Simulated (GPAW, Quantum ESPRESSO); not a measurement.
## Bi2O3 (P-3m1): the O K absorption edge

Do two independent programs agree on the O K edge of Bi2O3 (P-3m1)? The same cell and functional are run with XSpectra and with GPAW.

Calculated with Quantum ESPRESSO 7.5; core-hole supercells, plane-wave PAW LDA, without spin-orbit coupling (first program; GPAW 26.7.0 follows as the second).

## (1) Starting point

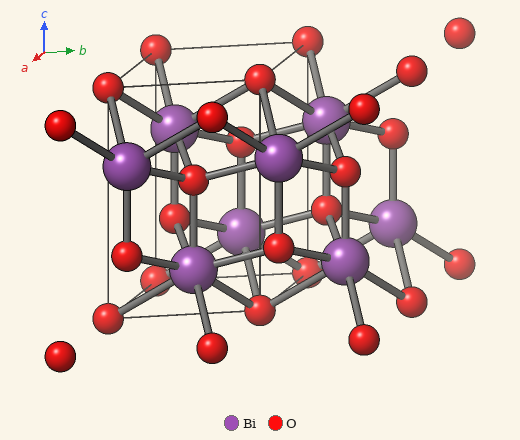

The cell as given, slightly off an axis (bismuth purple, oxygen red). 2×2×1 cells are drawn. Bonds to atoms that aren't drawn are left out. Some periodic images of atoms are drawn too.

## (2) The field without a hole (Quantum ESPRESSO)

The ground state comes first: it tells whether the system has a gap, which decides how the excited electron is treated.

The PAW data sets are made with ld1.x, with reconstruction data.

scf.in

```
&control
   calculation='scf', prefix='x', pseudo_dir='../pp', outdir='tmp', tprnfor=.true.
/
&system
   ibrav=0, nat=5, ntyp=3, nbnd=29
   ecutwfc=50, ecutrho=510
   occupations='smearing', smearing='mv', degauss=0.015
/
&electrons
   conv_thr=5.0e-08, electron_maxstep=120
   mixing_beta=0.5
/
ATOMIC_SPECIES
Bi 1.0 Bi.lda-dn-kjpaw.UPF
O3 1.0 O.lda-n-kjpaw.UPF
O 1.0 O.lda-n-kjpaw.UPF
CELL_PARAMETERS angstrom
  3.85352317 0.00000000 0.00000000
  -1.92676158 3.33724896 0.00000000
  0.00000000 0.00000000 5.92725986
ATOMIC_POSITIONS crystal
Bi   0.33333333 0.66666667 0.24351765
Bi   0.66666667 0.33333333 0.75648235
O3   0.00000000 0.00000000 0.00000000
O    0.33333333 0.66666667 0.63151871
O    0.66666667 0.33333333 0.36848129
K_POINTS automatic
8 8 5 0 0 0
```

The run is started by

```sh
$ OMP_NUM_THREADS=1 mpirun --oversubscribe --bind-to none -np 4 pw.x -nk 4 -in scf.in > scf.out
```

The log of the run:

```text
     [... banner and references ...]
using ibrav=0 with symmetry is DISCOURAGED, use correct ibrav instead

     G-vector sticks info
     --------------------

     Using Slab Decomposition

     bravais-lattice index     =            0
     lattice parameter (alat)  =       7.2821  a.u.
     unit-cell volume          =     514.3955 (a.u.)^3
     number of atoms/cell      =            5
     number of atomic types    =            3
     number of electrons       =        48.00
     number of Kohn-Sham states=           29
     kinetic-energy cutoff     =      50.0000  Ry
     charge density cutoff     =     510.0000  Ry
     scf convergence threshold =      5.0E-08
     mixing beta               =       0.5000
     number of iterations used =            8  plain     mixing
     Exchange-correlation= SLA  PZ   NOGX NOGC
                           (   1   1   0   0   0   0   0)

     celldm(1)=   7.282103  celldm(2)=   0.000000  celldm(3)=   0.000000
     celldm(4)=   0.000000  celldm(5)=   0.000000  celldm(6)=   0.000000

     crystal axes: (cart. coord. in units of alat)
               a(1) = (   1.000000   0.000000   0.000000 )
               a(2) = (  -0.500000   0.866025   0.000000 )
               a(3) = (   0.000000   0.000000   1.538140 )

     reciprocal axes: (cart. coord. in units 2 pi/alat)
               b(1) = (  1.000000  0.577350 -0.000000 )
               b(2) = (  0.000000  1.154701  0.000000 )
               b(3) = (  0.000000 -0.000000  0.650136 )

     PseudoPot. #1 for Bi:     Pseudo is Projector augmented-wave + core cor, Zval = 15.0

     ../pp/O.lda-n-kjpaw.UPF
     Pseudo is Projector augmented-wave + core cor, Zval =  6.0
     Shape of augmentation charge: PSQ
     Using radial grid of 1095 points,  4 beta functions with:
                l(1) =   0
                l(2) =   0
                l(3) =   1
                l(4) =   1
     Q(r) pseudized with 0 coefficients

     ../pp/O.lda-n-kjpaw.UPF
     Pseudo is Projector augmented-wave + core cor, Zval =  6.0
     Shape of augmentation charge: PSQ
     Using radial grid of 1095 points,  4 beta functions with:
                l(1) =   0
                l(2) =   0
                l(3) =   1
                l(4) =   1
     Q(r) pseudized with 0 coefficients

     atomic species   valence    mass     pseudopotential
     Bi               15.00     1.00000     Bi( 1.00)
     O3                6.00     1.00000     O ( 1.00)
     O                 6.00     1.00000     O ( 1.00)

     12 Sym. Ops., with inversion, found

   Cartesian axes

     site n.     atom                  positions (alat units)
         1        Bi     tau(   1) = (  -0.0000000   0.5773503   0.3745643  )
         2        Bi     tau(   2) = (   0.5000000   0.2886751   1.1635761  )
         3        O3     tau(   3) = (   0.0000000   0.0000000   0.0000000  )
         4        O      tau(   4) = (  -0.0000000   0.5773503   0.9713645  )
         5        O      tau(   5) = (   0.5000000   0.2886751   0.5667760  )

     number of k points=    40  Marzari-Vanderbilt smearing, width (Ry)=  0.0150
                       cart. coord. in units 2pi/alat
        k(    1) = (   0.0000000   0.0000000   0.0000000), wk =   0.0062500
        k(    2) = (   0.0000000   0.0000000   0.1300271), wk =   0.0125000
        k(    3) = (   0.0000000   0.0000000   0.2600543), wk =   0.0125000
        k(    4) = (   0.0000000   0.1443376   0.0000000), wk =   0.0375000
        k(    5) = (   0.0000000   0.1443376   0.1300271), wk =   0.0375000
[...]
k(   38) = (  -0.1250000   0.3608439  -0.2600543), wk =   0.0750000
        k(   39) = (  -0.1250000   0.5051815  -0.1300271), wk =   0.0750000
        k(   40) = (  -0.1250000   0.5051815  -0.2600543), wk =   0.0750000

     Dense  grid:    99963 G-vectors     FFT dimensions: (  54,  54,  81)

     Smooth grid:    24615 G-vectors     FFT dimensions: (  36,  36,  54)

[...]
iteration # 13     ecut=    50.00 Ry     beta= 0.50
     Davidson diagonalization with overlap
     ethr =  1.58E-10,  avg # of iterations =  4.8

     total energy              =   -1889.35841088 Ry
     estimated scf accuracy    <       0.00000007 Ry

     iteration # 14     ecut=    50.00 Ry     beta= 0.50
     Davidson diagonalization with overlap
     ethr =  1.50E-10,  avg # of iterations =  2.2

     End of self-consistent calculation

          k = 0.0000 0.0000 0.0000 (  3043 PWs)   bands (ev):

   -11.5743 -11.4427 -11.4308 -11.4308 -11.4233 -11.4233 -11.4120 -11.4120
   -11.3412 -11.3412  -8.0584  -5.8701  -5.4000   1.0393   2.9770   6.4033
     6.9912   6.9912   8.3638   8.3638   8.8305   8.8305   8.9481  10.5878
    13.2042  15.1105  15.1105  15.4841  15.4841

          k = 0.0000 0.0000 0.1300 (  3079 PWs)   bands (ev):

   -11.5691 -11.4443 -11.4387 -11.4387 -11.4275 -11.4275 -11.3971 -11.3971
   -11.3447 -11.3447  -8.0078  -6.0930  -5.2668   1.1344   2.9433   6.4801
[...]
12.8461  14.4827  14.4827  16.0303  16.1887

          k = 0.0000 0.0000 0.2601 (  3110 PWs)   bands (ev):

[...]
12.3746  14.0211  14.0211  15.5929  16.7840

          k = 0.0000 0.1443 0.0000 (  3054 PWs)   bands (ev):

[...]
13.4248  14.7496  15.1252  15.1330  15.8654

          k = 0.0000 0.1443 0.1300 (  3055 PWs)   bands (ev):

[...]
13.0419  13.9992  15.0544  15.8435  16.0238

[...]
k = 0.0000-0.5774 0.0000 (  3082 PWs)   bands (ev):

[...]
k = 0.0000-0.5774 0.1300 (  3082 PWs)   bands (ev):

[...]
k = 0.0000-0.5774 0.2601 (  3058 PWs)   bands (ev):

[...]
k = 0.2500 0.5774 0.0000 (  3078 PWs)   bands (ev):

[...]
k = 0.2500 0.5774 0.1300 (  3075 PWs)   bands (ev):

[...]
k = 0.2500 0.5774 0.2601 (  3077 PWs)   bands (ev):

[...]
k = 0.0000 0.1443-0.1300 (  3055 PWs)   bands (ev):

[...]
k = 0.0000 0.1443-0.2601 (  3070 PWs)   bands (ev):

[...]
k = 0.0000 0.2887-0.1300 (  3064 PWs)   bands (ev):

[...]
k = 0.0000 0.2887-0.2601 (  3060 PWs)   bands (ev):

[...]
k = 0.0000 0.4330-0.1300 (  3078 PWs)   bands (ev):

[...]
k = 0.0000 0.4330-0.2601 (  3065 PWs)   bands (ev):

[...]
k =-0.1250 0.3608-0.1300 (  3071 PWs)   bands (ev):

[...]
k =-0.1250 0.3608-0.2601 (  3073 PWs)   bands (ev):

[...]
13.0689  14.1533  15.3143  15.5804  16.6400

          k =-0.1250 0.5052-0.1300 (  3083 PWs)   bands (ev):

[...]
13.3385  15.3703  15.5319  16.0865  16.3833

          k =-0.1250 0.5052-0.2601 (  3065 PWs)   bands (ev):

   -11.6020 -11.5688 -11.4511 -11.4201 -11.4146 -11.3832 -11.3750 -11.3644
   -11.3550 -11.3445  -6.7431  -6.0015  -5.1043   0.0708   1.1363   5.3808
     6.4007   6.9259   7.2538   8.0121   8.7839   9.4067   9.6558  10.4681
    12.8155  15.0791  15.6476  15.8481  16.3903

     the Fermi energy is    11.7382 ev

!    total energy              =   -1889.35841088 Ry
     total all-electron energy =    -86526.753987 Ry
     estimated scf accuracy    <          3.3E-09 Ry
     smearing contrib. (-TS)   =       0.00000002 Ry
     internal energy E=F+TS    =   -1889.35841090 Ry

     The total energy is F=E-TS. E is the sum of the following terms:
     one-electron contribution =     -81.60616116 Ry
     hartree contribution      =      80.96764182 Ry
     xc contribution           =     -86.25765462 Ry
     ewald contribution        =    -307.75720923 Ry
     one-center paw contrib.   =   -1494.70502772 Ry

     convergence has been achieved in  14 iterations

     Forces acting on atoms (cartesian axes, Ry/au):

     atom    1 type  1   force =     0.00000000    0.00000000   -0.00113387
     atom    2 type  1   force =     0.00000000    0.00000000    0.00113387
     atom    3 type  2   force =     0.00000000   -0.00000000    0.00000000
     atom    4 type  3   force =     0.00000000    0.00000000    0.00024972
     atom    5 type  3   force =     0.00000000    0.00000000   -0.00024972

     Total force =     0.001642     Total SCF correction =     0.000016

     XML data file, charge density, pseudopotentials, collected wavefunctions

=------------------------------------------------------------------------------=
   JOB DONE.
=------------------------------------------------------------------------------=
```

The job ended after 25 s (4 MPI ranks of Arm Neoverse V2, shared host; peak memory 0.19 GiB; 98 s of CPU time).

Absorbing atoms carry a label of their own (element plus a letter or digit), as the spectrum program needs them as separate species.

The mesh shows a gap of 1.26 eV, so the hole is first treated in a charged cell, without the excited electron.

## (3) Spectrum without a core hole, O atom 3 (Quantum ESPRESSO)

This cheap baseline ignores the attraction of the hole: it shows the absorber's empty states as they are in the ground state.

The absorber has 6 Bi at 2.65 Å (octahedral, site symmetry -3m).

xspectra.in

```
&input_xspectra
   calculation='xanes_dipole', edge='K'
   prefix='x', outdir='tmp', xiabs=2, xe0=11.6131
   xonly_plot=.false., x_save_file='xanes.sav'
   xniter=3000, xcheck_conv=20, xerror=0.005
   xcoordcrys=.false., xepsilon(1)=1, xepsilon(2)=0, xepsilon(3)=0
/
&plot
   xnepoint=413, xemin=-10, xemax=45, terminator=.true., cut_occ_states=.true.
   xgamma=0.4
/
&pseudos
   filecore='../O.wfc'
/
&cut_occ
   cut_desmooth=0.1, cut_stepl=0.05, cut_stepu=0.05, cut_ierror=1e-5
/
7 7 4 0 0 0
```

The run is started by

```sh
$ OMP_NUM_THREADS=1 mpirun --oversubscribe --bind-to none -np 4 xspectra.x -nk 4 -in xspectra.in > xspectra.out
```

The log of the run:

```text
     [... banner and references ...]
Reading input_file

     calculation: xanes_dipole

     xepsilon  [cartesian coordinates]:   1.000000   0.000000   0.000000

     xonly_plot: FALSE
        => complete calculation: Lanczos + spectrum plot

     filecore (core-wavefunction file): ../O.wfc

     main plot parameters:
        cut_occ_states: TRUE
        gamma_mode:  constant
        -> using xgamma [eV]:  0.40
        xemin [eV]: -10.00
        xemax [eV]:  45.00
        xnepoint:  413
        xe0 [eV]:  11.613100 (energy zero read in input file)

[...]
Results of STEP 1 successfully written in x_save_file
     x_save_file name:
     ->  xanes.sav
     x_save_file version:  2

     ... End STEP 1 ...

     ... Begin STEP 2 ...

     The spectrum is calculated using the following parameters:
        xe0 [eV]:   11.6131
        the occupied states are elimintate from the spectrum
        xemin [eV]: -10.00
        xemax [eV]:  45.00
        xnepoint:  413
        constant broadening parameter [eV]:    0.400
        Core level energy [eV]:  -543.1
         (from electron binding energy of neutral atoms in X-ray data booklet)

     Cross-section successfully written in xanes.dat

     ... End STEP 2 ...

                                END JOB XSpectra
```

Elapsed: 66 s, on 4 MPI ranks; peak memory 0.15 GiB.

The O K spectrum, O atom 3, no core hole (energy from the lowest empty level; intensity scaled to a mean of 1 over the first 20 eV; the points at xe0, where the cut of filled states can leave a spike, are interpolated; polarised curves are means over the symmetry-equivalent atoms):

```csv
E (eV),isotropic,ε ⊥ c,ε ∥ c
-2.0,0.07,0.07,0.07
-0.5,0.17,0.16,0.18
1.0,0.98,0.93,1.07
2.5,2.00,2.13,1.74
4.0,3.06,3.08,3.02
5.5,0.67,0.63,0.77
7.0,0.41,0.34,0.55
8.5,0.23,0.20,0.28
10.0,0.42,0.35,0.55
11.5,0.66,0.60,0.78
13.0,1.01,0.76,1.50
14.5,1.20,1.42,0.75
16.0,0.90,1.13,0.42
17.5,0.81,1.02,0.41
19.0,0.62,0.58,0.71
20.5,0.79,0.72,0.93
22.0,0.69,0.73,0.63
23.5,0.64,0.65,0.61
25.0,1.41,1.18,1.85
26.5,0.57,0.58,0.55
28.0,0.43,0.45,0.38
29.5,0.54,0.55,0.51
31.0,0.58,0.50,0.74
```

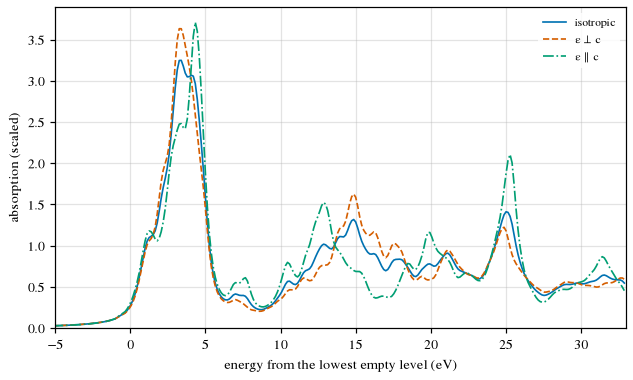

The O K edge, O atom 3, no core hole: main maxima at 3.4, 14.9 and 21.1 eV.

Main maxima below 24 eV (height): 3.4 eV (3.25), 7.0 eV (0.41), 14.9 eV (1.32), 17.9 eV (0.84) and 21.1 eV (0.91). A K edge sees empty p states on the absorber.

## (4) Another broadening

The final state's lifetime shortens with energy, so measured features broaden above the edge; the saved Lanczos coefficients are redrawn with a width that grows.

xspectra_plot.in

```
&input_xspectra
   calculation='xanes_dipole', edge='K'
   prefix='x', outdir='tmp', xiabs=2, xe0=11.6131
   xonly_plot=.true., x_save_file='xanes.sav'
   xniter=3000, xcheck_conv=20, xerror=0.005
   xcoordcrys=.false., xepsilon(1)=1, xepsilon(2)=0, xepsilon(3)=0
/
&plot
   xnepoint=413, xemin=-10, xemax=45, terminator=.true., cut_occ_states=.true.
   gamma_mode='variable', gamma_energy(1)=4, gamma_energy(2)=25, gamma_value(1)=0.3, gamma_value(2)=2.5
/
&pseudos
   filecore='../O.wfc'
/
&cut_occ
   cut_desmooth=0.1, cut_stepl=0.05, cut_stepu=0.05, cut_ierror=1e-5
/
7 7 4 0 0 0
```

The run is started by

```sh
$ OMP_NUM_THREADS=1 xspectra.x -in xspectra_plot.in > xspectra_plot.out
```

The log of the run:

```text
     [... banner and references ...]
Reading input_file
     -------------------------------------------------------------------------

     calculation: xanes_dipole

     xonly_plot: TRUE
        => only the spectrum plot

     main plot parameters:
        cut_occ_states: TRUE
        gamma_mode:  variable
        -> first, constant up to point ( 4.00, 0.30) [eV]
        -> then, linear up to point (25.00, 2.50) [eV]
        -> finally, constant up to xemax
        xemin [eV]: -10.00
        xemax [eV]:  45.00
        xnepoint:  413
[...]
xemin [eV]: -10.00
        xemax [eV]:  45.00
        xnepoint:  413
        energy-dependent broadening parameter:
         -> first, constant up to point ( 4.00, 0.30) [eV]
         -> then, linear up to point (25.00, 2.50) [eV]
         -> finally, constant up to xemax
        Core level energy [eV]:  -543.1
         (from electron binding energy of neutral atoms in X-ray data booklet)

     Cross-section successfully written in xanes.dat

     -------------------------------------------------------------------------
                                END JOB XSpectra
     -------------------------------------------------------------------------
[key lines of the parts left out:]
Fermi level [eV]:  10.9849
```

Elapsed: 4.4 s, on 1 MPI rank; peak memory 0.04 GiB.

With a Lorentzian half width 0.3 eV up to 4 eV, rising linearly to 2.5 eV at 25 eV (counted from xe0, 0.6 eV below the zero used here), the maxima are 3.3 eV (3.51) and 14.5 eV (0.95).

## (5) Reference energy of the supercell (Quantum ESPRESSO)

The photon energy needs a difference of total energies, so the cell and mesh of the coming hole run are first run without a hole.

scf.in

```
&control
   calculation='scf', prefix='x', pseudo_dir='../pp', outdir='tmp', tprnfor=.true.
/
&system
   ibrav=0, nat=15, ntyp=2, nbnd=76
   ecutwfc=50, ecutrho=510
   occupations='fixed'
/
&electrons
   conv_thr=1.5e-07, electron_maxstep=120
   mixing_beta=0.5
/
ATOMIC_SPECIES
Bi 1.0 Bi.lda-dn-kjpaw.UPF
O 1.0 O.lda-n-kjpaw.UPF
CELL_PARAMETERS angstrom
  -5.78028475 3.33724896 0.00000000
  -5.78028475 -3.33724896 0.00000000
  3.85352317 0.00000000 5.92725986
ATOMIC_POSITIONS crystal
Bi   0.41450588 0.74783922 0.24351765
Bi   0.74783922 0.08117255 0.24351765
Bi   0.08117255 0.41450588 0.24351765
Bi   0.25216078 0.91882745 0.75648235
Bi   0.58549412 0.25216078 0.75648235
Bi   0.91882745 0.58549412 0.75648235
O    0.00000000 0.00000000 0.00000000
O    0.33333333 0.33333333 0.00000000
O    0.66666667 0.66666667 0.00000000
O    0.54383957 0.87717290 0.63151871
O    0.87717290 0.21050624 0.63151871
O    0.21050624 0.54383957 0.63151871
O    0.12282710 0.78949376 0.36848129
O    0.45616043 0.12282710 0.36848129
O    0.78949376 0.45616043 0.36848129
K_POINTS automatic
4 4 4 0 0 0
```

The run is started by

```sh
$ OMP_NUM_THREADS=1 mpirun --oversubscribe --bind-to none -np 4 pw.x -nk 4 -in scf.in > scf.out
```

The log of the run:

```text
     [... banner and references ...]
[banner, memory and clock lines left out]
Found identity + (  0.3333  0.3333  0.0000) symmetry
     This is a supercell, fractional translations are disabled
     using ibrav=0 with symmetry is DISCOURAGED, use correct ibrav instead

     G-vector sticks info

     bravais-lattice index     =            0
     lattice parameter (alat)  =      12.6130  a.u.
     unit-cell volume          =    1543.1865 (a.u.)^3
     number of atoms/cell      =           15
[...]
atom    2 type  1   force =    -0.00000048   -0.00000384   -0.00134319
     atom    3 type  1   force =    -0.00000308    0.00000234   -0.00134319
[...]
atom   14 type  2   force =    -0.00000063   -0.00000087   -0.00033030
     atom   15 type  2   force =     0.00000107   -0.00000011   -0.00033030

     Total force =     0.003388     Total SCF correction =     0.001517
     SCF correction compared to forces is large: reduce conv_thr to get better values

     XML data file, charge density, pseudopotentials, collected wavefunctions
[key lines of the parts left out:]
!    total energy              =   -5668.07518217 Ry
convergence has been achieved in  21 iterations
```

Run time: 2.5 min. Hardware: 4 MPI ranks; peak memory 0.49 GiB; 9.9 min of CPU time.

Reference energy: -3531769.384 eV with the cores included.

(Part 1 of 6 ends here.)

[Banner, clock and machine lines of the logs are left out without a mark of their own.]

[Logs are printed without paths, hosts, clocks, repeated set-up lines and the standing remarks that a program may print on its own settings, such as how far it seeks lower states.]

[Hosts, paths, dates, database ids (printed as entryN), source tags and the programs' standing remarks are cut or masked in the printed files.]

[Lists of maxima count a maximum above −3 eV only where it reaches 4 % of the highest in the window and stands out from its surroundings by 2 % of it (1.5 % where it reaches 55 %); shoulders and weaker maxima are passed over, and of the rest the first, up to two pre-edge ones and the few strongest are named.]
